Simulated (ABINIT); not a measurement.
# Te2Mo (P6_3/mmc): G0W0 with and without spin-orbit coupling

Aim: spinor G0W0 for Te2Mo (P6_3/mmc) beside the scalar-relativistic result.

Method: PBE and many-body steps on it, plane waves, in ABINIT 10.8.3.

**Experimental background.**

- Gap 0.96 ± 0.02 eV: smallest (indirect) quasiparticle gap from STS band onsets; scanning tunneling spectroscopy; 77 K; bulk crystal (um-thick flakes cleaved in ultrahigh vacuum) (“Surface transport and band gap structure of exfoliated 2H-MoTe2 crystals”, 2014, arxiv:1407.1219).

- Gap 1.06 eV: direct gap at K (A transition); photoreflectance; 295 K; bulk crystal (commercial Bridgman-grown bulk crystal) (“Photoacoustic and modulated reflectance studies of indirect and direct band gap in van der Waals crystals”, 2017, pmc:5684221).

- Gap 0.88 ± 0.05 eV: indirect optical gap from extrapolated square root of absorption; phonon energy not resolved; optical transmission spectroscopy; 300 K; bulk crystal (exfoliated flakes 32 nm to 20 um thick, from chemical vapour transport crystal) (“Surface transport and band gap structure of exfoliated 2H-MoTe2 crystals”, 2014, arxiv:1407.1219).

- Gap 1.03 eV: direct optical gap (A exciton hot luminescence) from PL; photoluminescence; 300 K; bulk crystal (thick exfoliated flake, about 50 layers or more) (“Direct versus indirect band gap emission and exciton-exciton annihilation in atomically thin molybdenum ditelluride (MoTe2)”, 2016, arxiv:1602.03071).

- Gap 0.94 eV: indirect optical gap from PL (phonon-assisted emission peak); photoluminescence; 300 K; bulk crystal (thick exfoliated flake, about 50 layers or more) (“Direct versus indirect band gap emission and exciton-exciton annihilation in atomically thin molybdenum ditelluride (MoTe2)”, 2016, arxiv:1602.03071).

This is a selection; 1 further report is not listed.

## Step 1: The structure

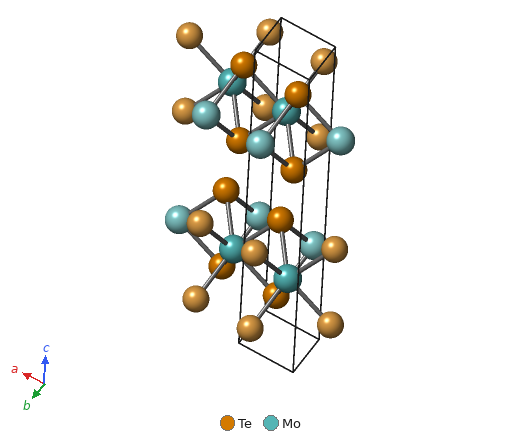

The cell as given, from a free direction (tellurium orange, molybdenum teal). 2×1×1 cells are drawn. Some periodic images of atoms are drawn too.

The cell and positions come from the Crystallography Open Database and are kept as given unless a step says otherwise. Spin-orbit coupling is left out unless a step names it.

## Step 2: Empty states on the mesh, 3×3×1 mesh, 147 bands

This step: ABINIT 10.8.3; DFT, PBE, plane waves, norm-conserving pseudopotentials.

The sums over transitions need many empty states on a uniform mesh; this step solves for them.

run.abi reads:

```
acell 3*1.0 Angstrom
rprim 
  3.518200000003 -0.000000000001 0.000000000000
  -1.759100000001 3.046850575598 0.000000000000
  0.000000000000 0.000000000000 13.973600000000
ntypat 2
znucl 52 42
natom 6
typat 1 1 1 1 2 2
xred 
  0.333333333333 0.666666666667 0.621000000000
  0.666666666667 0.333333333333 0.121000000000
  0.333333333333 0.666666666667 0.879000000000
  0.666666666667 0.333333333333 0.379000000000
  0.333333333333 0.666666666667 0.250000000000
  0.666666666667 0.333333333333 0.750000000000
pp_dirpath "pseudos"
pseudos "Te.upf, Mo.upf"
ecut 39
ngkpt 3 3 1
nshiftk 1
shiftk 0 0 0
kptopt 1
chksymbreak 0
iscf -2
irdden 1
istwfk *1
nband 147
nbdbuf 12
tolwfr 1e-09
nstep 60
prtvol 0
indata_prefix "in"
outdata_prefix "out"
tmpdata_prefix "tmp"
```

Command:

```bash
> OMP_NUM_THREADS=1 mpirun -n 3 abinit run.abi > log
```

Numbers of over 12 decimals in the logs are rounded to 6 here.

The program printed:

```text
.Version 10.8.3 of ABINIT. v10.8.2 released Aug 2026.

 Symmetries : space group P6_3/m m c (#194); Bravais hP (primitive hexag.)
[... echo of the input left out ...]
== DATASET  1 ==================================================================
-   mpi_nproc: 3, omp_nthreads: 1 (-1 if OMP is not activated)

--- !DatasetInfo
iteration_state: {dtset: 1, }
dimensions: {natom: 6, nkpt: 3, mband: 147, nsppol: 1, nspinor: 1, nspden: 1, mpw: 11799, }
cutoff_energies: {ecut:  39.0, pawecutdg:  -1.0, }
[...]
1.30584    1.32605    1.32899    1.33094    1.34432    1.34675    1.37724    1.41465
   1.43998    1.43998    1.44668    1.46435    1.49116    1.49118    1.49638    1.49653
   1.49666    1.52953    1.53206
 prteigrs : prtvol=0 or 1, do not print more k-points.

== END DATASET(S) ==============================================================
================================================================================

 -outvars: echo values of variables after computation  --------
            nband         147
             nkpt           3
          spgroup         194
 [... the other variables as echoed above ...]

 Calculation completed.
```

It took 94 s on 3 MPI ranks of Intel Xeon Platinum 8488C (Sapphire Rapids), shared host; peak memory 0.43 GiB; 4.7 min of CPU time.

This step gave:

```
gap                                                           : 0.9742 eV
k of the valence top                                          : 0, 0, 0
k of the conduction bottom                                    : 0.3333, 0.3333, 0
least direct gap                                              : 1.039 eV
k points computed                                             : 3
lowest point of the top converged band, above the valence top : 27.55 eV
```

On this mesh the gap is 0.974 eV.

The density comes from a self-consistent run that is not shown.

## Step 3: Screening, 3×3×1 mesh, 135 bands, screening to 98 eV

The RPA dielectric matrix is built and inverted for each q.

This step: RPA screening on PBE, plane waves, norm-conserving pseudopotentials.

Edit run.abi of step 2 so:

```diff
@@ -24,10 +24,11 @@
 chksymbreak 0
-iscf -2
-irdden 1
 istwfk *1
-nband 147
-nbdbuf 12
-tolwfr 1e-09
-nstep 60
-prtvol 0
+occopt 1
+irdwfk 1
+optdriver 3
+nband 135
+ecuteps 3.6
+inclvkb 0
+awtr 1
+symchi 1
 indata_prefix "in"
```

Command:

```bash
> OMP_NUM_THREADS=1 mpirun -n 4 abinit run.abi > log
```

The program printed:

```text
.Version 10.8.3 of ABINIT. v10.8.2 released Aug 2026.

 Symmetries : space group P6_3/m m c (#194); Bravais hP (primitive hexag.)
[... echo of the input left out ...]
== DATASET  1 ==================================================================
-   mpi_nproc: 4, omp_nthreads: 1 (-1 if OMP is not activated)

--- !DatasetInfo
iteration_state: {dtset: 1, }
dimensions: {natom: 6, nkpt: 3, mband: 135, nsppol: 1, nspinor: 1, nspden: 1, mpw: 11799, }
cutoff_energies: {ecut:  39.0, pawecutdg:  -1.0, }
electrons: {nelect:   1.24000000E+02, charge:   0.00000000E+00, occopt:   1.00000000E+00, tsmear:   1.00000000E-02, }

 SCREENING: Calculation of the susceptibility and dielectric matrices

 Based on a program developped by R.W. Godby, V. Olevano, G. Onida, and L. Reining.
 Incorporated in ABINIT by V. Olevano, G.-M. Rignanese, and M. Torrent.
.Using double precision arithmetic ; gwpc =  8

[... cell and pseudopotentials left out ...]
--------------------------------------------------------------------------------

 ==== K-mesh for the wavefunctions ====
 Number of points in the irreducible wedge :     3
[... list of points left out ...]
 Together with 24 symmetry operations and time-reversal symmetry
 yields     9 points in the full Brillouin Zone.

 ==== Q-mesh for the screening function ====
 Number of points in the irreducible wedge :     3
[... list of points left out ...]
 Together with 24 symmetry operations and time-reversal symmetry
 yields     9 points in the full Brillouin Zone.

 setmesh: FFT mesh size selected  =    24x   24x  100
          total number of points  =        57600

 vcoul_init : cutoff-mode = AUXILIARY_FUNCTION
 q-points for optical limit:   1
     1)      0.000010    0.000020    0.000030

- screening: taking advantage of time-reversal symmetry
- Maximum band index for partially occupied states nbvw = 62
- Remaining bands to be divided among processors   nbcw = 73
- Number of bands treated by each node ~18

 Number of electrons calculated from density =  124.0000; Expected =  124.0000
 average of density, n =  0.122672
 r_s =    1.2485
 omega_plasma =   33.7853 [eV]

 calculating chi0 at frequencies [eV] :
  1    0.000000E+00    0.000000E+00
  2    0.000000E+00    3.378533E+01

--------------------------------------------------------------------------------
  q-point number  1        q = ( 0.000000, 0.000000, 0.000000) [r.l.u.]
--------------------------------------------------------------------------------
[... chi0 elements left out ...]
 For q-point:  0.000010 0.000020 0.000030
  dielectric constant =  21.4328
  dielectric constant without local fields =  24.1824

  Average fulfillment of the sum rule on Im[epsilon] for q-point    1 :     42.37  [%]
[... wings left out ...]
  q-point number  2        q = ( 0.333333, 0.000000, 0.000000) [r.l.u.]
--------------------------------------------------------------------------------
[... chi0 elements left out ...]
  Average fulfillment of the sum rule on Im[epsilon] for q-point    2 :     38.27  [%]

 [... 1 further q-points ...]
```

Wall time 29 s (4 MPI ranks); peak memory 1.4 GiB; 1.9 min of CPU time.

Numbers from this step:

| Item | Value |
| --- | --- |
| ε∞ with local fields, on this mesh, along the program's q direction | 21.43 |
| the same without local fields | 24.18 |
| plasma frequency | 33.79 eV |
| plane waves in the screening matrix | 329 |

Local fields lower ε∞ by 11 %. On a Γ-centred mesh this coarse the value itself is usually too large, while a short band sum pulls it down.

## Step 4: Scalar-relativistic

The self-energy is evaluated for the states that the input lists, and the levels follow from it, in one-shot runs by the linearised quasiparticle equation.

This step: G0W0 on PBE, plane waves, norm-conserving pseudopotentials.

Edit run.abi of step 3 so:

```diff
@@ -27,8 +27,17 @@
 irdwfk 1
-optdriver 3
+optdriver 4
 nband 135
+gwcalctyp 0
+ecutsigx 39
+symsigma 1
+nkptgw 2
+kptgw 
+  0.0000000000 0.0000000000 0.0000000000
+  0.3333333333 0.3333333333 0.0000000000
+bdgw 
+  61 64
+  61 64
 ecuteps 3.6
-inclvkb 0
-awtr 1
-symchi 1
+irdscr 1
+ppmodel 1
 indata_prefix "in"
```

The program printed:

```text
.Version 10.8.3 of ABINIT. v10.8.2 released Aug 2026.

 Symmetries : space group P6_3/m m c (#194); Bravais hP (primitive hexag.)
[... echo of the input left out ...]
== DATASET  1 ==================================================================
-   mpi_nproc: 4, omp_nthreads: 1 (-1 if OMP is not activated)

--- !DatasetInfo
iteration_state: {dtset: 1, }
dimensions: {natom: 6, nkpt: 3, mband: 135, nsppol: 1, nspinor: 1, nspden: 1, mpw: 11799, }
cutoff_energies: {ecut:  39.0, pawecutdg:  -1.0, }
electrons: {nelect:   1.24000000E+02, charge:   0.00000000E+00, occopt:   1.00000000E+00, tsmear:   1.00000000E-02, }

 SIGMA: Calculation of the GW corrections

 Based on a program developped by R.W. Godby, V. Olevano, G. Onida, and L. Reining.
 Incorporated in ABINIT by V. Olevano, G.-M. Rignanese, and M. Torrent.
.Using double precision arithmetic ; gwpc =  8

[... cell and pseudopotentials left out ...]
--------------------------------------------------------------------------------

 ==== K-mesh for the wavefunctions ====
 Number of points in the irreducible wedge :     3
[... list of points left out ...]
 Together with 24 symmetry operations and time-reversal symmetry
 yields     9 points in the full Brillouin Zone.

 ==== Q-mesh for screening function ====
 Number of points in the irreducible wedge :     3
[... list of points left out ...]
 Together with 24 symmetry operations and time-reversal symmetry
 yields     9 points in the full Brillouin Zone.

 vcoul_init : cutoff-mode = AUXILIARY_FUNCTION
 q-points for optical limit:   1
     1)      0.000010    0.000020    0.000030
 setmesh: FFT mesh size selected  =    36x   36x  150
          total number of points  =       194400

 Number of electrons calculated from density =  124.0000; Expected =  124.0000
 average of density, n =  0.122672
 r_s =    1.2485
 omega_plasma =   33.7853 [eV]

 === KS Band Gaps ===
  >>>> For spin  1
   Minimum direct gap =   1.0387 [eV], located at k-point      :   0.3333  0.3333  0.0000
   Fundamental gap    =   0.9742 [eV], Top of valence bands at :   0.0000  0.0000  0.0000
                                       Bottom of conduction at :   0.3333  0.3333  0.0000
 SIGMA fundamental parameters:
 PLASMON POLE MODEL  1
 number of plane-waves for SigmaX                11799
 number of plane-waves for SigmaC and W            329
 number of plane-waves for wavefunctions         11799
 number of bands                                   135
 number of independent spin polarizations            1
 number of spinorial components                      1
 number of k-points in IBZ                           3
 number of q-points in IBZ                           3
 number of symmetry operations                      24
 number of k-points in BZ                            9
 number of q-points in BZ                            9
 number of frequencies for dSigma/dE                 9
 frequency step for dSigma/dE [eV]                0.25
 number of omega for Sigma on real axis              0
 max omega for Sigma on real axis  [eV]           0.00
 zcut for avoiding poles [eV]                     0.10

 EPSILON^-1 parameters (SCR file):
 dimension of the eps^-1 matrix on file            329
 dimension of the eps^-1 matrix used               329
 number of plane-waves for wavefunctions         11799
 number of bands                                   135
 number of q-points in IBZ                           3
 number of frequencies                               2
 number of real frequencies                          1
 number of imag frequencies                          1

 matrix elements of self-energy operator (all in [eV])

 Perturbative Calculation

--- !SelfEnergy_ee
iteration_state: {dtset: 1, }
kpoint     : [   0.000,    0.000,    0.000, ]
spin       : 1
KS_gap     :    2.906
QP_gap     :    3.155
Delta_QP_KS:    0.249
data: !SigmaeeData |
     Band     E0 <VxcDFT>   SigX SigC(E0)      Z dSigC/dE  Sig(E)    E-E0       E
       61   9.605 -13.463 -15.348   2.120   0.805  -0.243 -13.274   0.189   9.794
       62   9.931 -16.262 -16.780   1.418   0.781  -0.280 -15.558   0.703  10.634
       63  12.837 -15.023 -10.690  -3.140   0.798  -0.253 -14.071   0.952  13.789
       64  12.837 -15.023 -10.690  -3.140   0.798  -0.253 -14.071   0.952  13.789

--- !SelfEnergy_ee
iteration_state: {dtset: 1, }
kpoint     : [   0.333,    0.333,    0.000, ]
spin       : 1
KS_gap     :    1.039
QP_gap     :    1.482
Delta_QP_KS:    0.443
data: !SigmaeeData |
     Band     E0 <VxcDFT>   SigX SigC(E0)      Z dSigC/dE  Sig(E)    E-E0       E
       61   9.627 -15.513 -16.605   1.886   0.777  -0.287 -14.895   0.617  10.245
       62   9.866 -16.260 -17.227   1.882   0.776  -0.288 -15.549   0.710  10.577
       63  10.905 -17.027 -12.263  -3.270   0.772  -0.295 -15.873   1.154  12.059
       64  10.905 -17.027 -12.263  -3.270   0.772  -0.295 -15.873   1.154  12.059

== END DATASET(S) ==============================================================
================================================================================

 -outvars: echo values of variables after computation  --------
           etotal      0.0000000000E+00
            nband         135
             nkpt           3
          spgroup         194
 [... the other variables as echoed above ...]

 Calculation completed.
```

Wall time 12 s (4 MPI ranks); peak memory 1.4 GiB.

This step gave:

* G0W0 gap on the points computed: 1.425 eV
* starting gap on the mesh: 0.9742 eV
* k of the valence top: 0, 0, 0
* k of the conduction bottom: 0.3333, 0.3333, 0
* Z at the valence top: 0.781
* Z at the conduction bottom: 0.772
* least direct G0W0 gap on the computed points: 1.482 eV

The gap on the mesh goes from 0.97 eV to 1.42 eV, a correction of +0.45 eV.

## Step 5: Empty states on the mesh, 3×3×1 mesh, 296 bands

This step: DFT, PBE with spin-orbit coupling, plane waves, norm-conserving pseudopotentials.

Edit run.abi of step 4 so:

```diff
@@ -19,2 +19,3 @@
 ecut 39
+nspinor 2
 ngkpt 3 3 1
@@ -24,20 +25,10 @@
 chksymbreak 0
+iscf -2
+irdden 1
 istwfk *1
-occopt 1
-irdwfk 1
-optdriver 4
-nband 135
-gwcalctyp 0
-ecutsigx 39
-symsigma 1
-nkptgw 2
-kptgw 
-  0.0000000000 0.0000000000 0.0000000000
-  0.3333333333 0.3333333333 0.0000000000
-bdgw 
-  61 64
-  61 64
-ecuteps 3.6
-irdscr 1
-ppmodel 1
+nband 296
+nbdbuf 26
+tolwfr 1e-09
+nstep 60
+prtvol 0
 indata_prefix "in"
```

Command:

```bash
> OMP_NUM_THREADS=1 mpirun -n 3 abinit run.abi > log
```

The program printed:

```text
.Version 10.8.3 of ABINIT. v10.8.2 released Aug 2026.

 Symmetries : space group P6_3/m m c (#194); Bravais hP (primitive hexag.)
[... echo of the input left out ...]
== DATASET  1 ==================================================================
-   mpi_nproc: 3, omp_nthreads: 1 (-1 if OMP is not activated)

--- !DatasetInfo
iteration_state: {dtset: 1, }
dimensions: {natom: 6, nkpt: 3, mband: 296, nsppol: 1, nspinor: 2, nspden: 1, mpw: 11799, }
cutoff_energies: {ecut:  39.0, pawecutdg:  -1.0, }
[...]
1.52744    1.52744    1.52816    1.52816    1.56339    1.56340    1.56380    1.56381
   1.56621    1.56622    1.61838    1.61978    1.62011    1.62105    1.62889    1.63012
 prteigrs : prtvol=0 or 1, do not print more k-points.

== END DATASET(S) ==============================================================
================================================================================

 -outvars: echo values of variables after computation  --------
            nband         296
             nkpt           3
          spgroup         194
 [... the other variables as echoed above ...]

 Calculation completed.
```

Run time: 9.6 min. Hardware: 3 MPI ranks; peak memory 0.73 GiB.

This step gave:

| Quantity | Value |
| --- | --- |
| gap | 0.9276 eV |
| k of the valence top | 0, 0, 0 |
| k of the conduction bottom | 0.3333, 0.3333, 0 |
| least direct gap | 0.9725 eV |
| k points computed | 3 |
| lowest point of the top converged band, above the valence top | 28.41 eV |

On this mesh the gap is 0.928 eV.

The density comes from a self-consistent run that is not shown, made with spin-orbit coupling and fully relativistic files.

## Step 6: Screening, 3×3×1 mesh, 270 bands, screening to 98 eV

This step: RPA screening on PBE with spin-orbit coupling, plane waves, norm-conserving pseudopotentials.

Edit run.abi of step 5 so:

```diff
@@ -25,10 +25,11 @@
 chksymbreak 0
-iscf -2
-irdden 1
 istwfk *1
-nband 296
-nbdbuf 26
-tolwfr 1e-09
-nstep 60
-prtvol 0
+occopt 1
+irdwfk 1
+optdriver 3
+nband 270
+ecuteps 3.6
+inclvkb 0
+awtr 1
+symchi 1
 indata_prefix "in"
```

Command:

```bash
> OMP_NUM_THREADS=1 mpirun -n 4 abinit run.abi > log
```

The program printed:

```text
.Version 10.8.3 of ABINIT. v10.8.2 released Aug 2026.

 Symmetries : space group P6_3/m m c (#194); Bravais hP (primitive hexag.)
[... echo of the input left out ...]
== DATASET  1 ==================================================================
-   mpi_nproc: 4, omp_nthreads: 1 (-1 if OMP is not activated)

--- !DatasetInfo
iteration_state: {dtset: 1, }
dimensions: {natom: 6, nkpt: 3, mband: 270, nsppol: 1, nspinor: 2, nspden: 1, mpw: 11799, }
cutoff_energies: {ecut:  39.0, pawecutdg:  -1.0, }
electrons: {nelect:   1.24000000E+02, charge:   0.00000000E+00, occopt:   1.00000000E+00, tsmear:   1.00000000E-02, }

 SCREENING: Calculation of the susceptibility and dielectric matrices

 Based on a program developped by R.W. Godby, V. Olevano, G. Onida, and L. Reining.
 Incorporated in ABINIT by V. Olevano, G.-M. Rignanese, and M. Torrent.
.Using double precision arithmetic ; gwpc =  8

[... cell and pseudopotentials left out ...]
--------------------------------------------------------------------------------

 ==== K-mesh for the wavefunctions ====
 Number of points in the irreducible wedge :     3
[... list of points left out ...]
 Together with 24 symmetry operations and time-reversal symmetry
 yields     9 points in the full Brillouin Zone.

 ==== Q-mesh for the screening function ====
 Number of points in the irreducible wedge :     3
[... list of points left out ...]
 Together with 24 symmetry operations and time-reversal symmetry
 yields     9 points in the full Brillouin Zone.

 setmesh: FFT mesh size selected  =    24x   24x  100
          total number of points  =        57600

 vcoul_init : cutoff-mode = AUXILIARY_FUNCTION
 q-points for optical limit:   1
     1)      0.000010    0.000020    0.000030

- screening: taking advantage of time-reversal symmetry
- Maximum band index for partially occupied states nbvw = 124
- Remaining bands to be divided among processors   nbcw = 146
- Number of bands treated by each node ~36

 Number of electrons calculated from density =  124.0000; Expected =  124.0000
 average of density, n =  0.122672
 r_s =    1.2485
 omega_plasma =   33.7853 [eV]

 calculating chi0 at frequencies [eV] :
  1    0.000000E+00    0.000000E+00
  2    0.000000E+00    3.378533E+01

--------------------------------------------------------------------------------
  q-point number  1        q = ( 0.000000, 0.000000, 0.000000) [r.l.u.]
--------------------------------------------------------------------------------
[... chi0 elements left out ...]
 For q-point:  0.000010 0.000020 0.000030
  dielectric constant =  22.3926
  dielectric constant without local fields =  25.2178

  Average fulfillment of the sum rule on Im[epsilon] for q-point    1 :     38.76  [%]
[... wings left out ...]
  q-point number  2        q = ( 0.333333, 0.000000, 0.000000) [r.l.u.]
--------------------------------------------------------------------------------
[... chi0 elements left out ...]
  Average fulfillment of the sum rule on Im[epsilon] for q-point    2 :     35.31  [%]

 [... 1 further q-points ...]
```

Elapsed: 4 min, on 4 MPI ranks; peak memory 4.4 GiB.

Numbers from this step:

- ε∞ with local fields, on this mesh, along the program's q direction: 22.39
- the same without local fields: 25.22
- plasma frequency: 33.79 eV
- plane waves in the screening matrix: 329

(Continued in part 2 of 2.)

[Paths, hosts, dates, memory and timing lines, banners, echoed tables and standing remarks are left out of the program output.]

[Logs are printed without paths, hosts, clocks, repeated set-up lines and the standing remarks that a program may print on its own settings, such as how far it seeks lower states.]

[Runs of the session that timed out or met a known fault of the program may be left out.]

[Hosts, paths, dates, database ids (printed as entryN), source tags and the programs' standing remarks are cut or masked in the printed files.]

[G0W0 gaps are taken among the corrected bands and points alone; a level outside them can change the order at an edge.]

[Where the unnamed code stands beside ABINIT at settings called matched, ABINIT's density can come from a denser mesh and the files from another edition; pairs whose starting gaps differed by over 0.03 eV were left out, so agreement reads better than it is.]
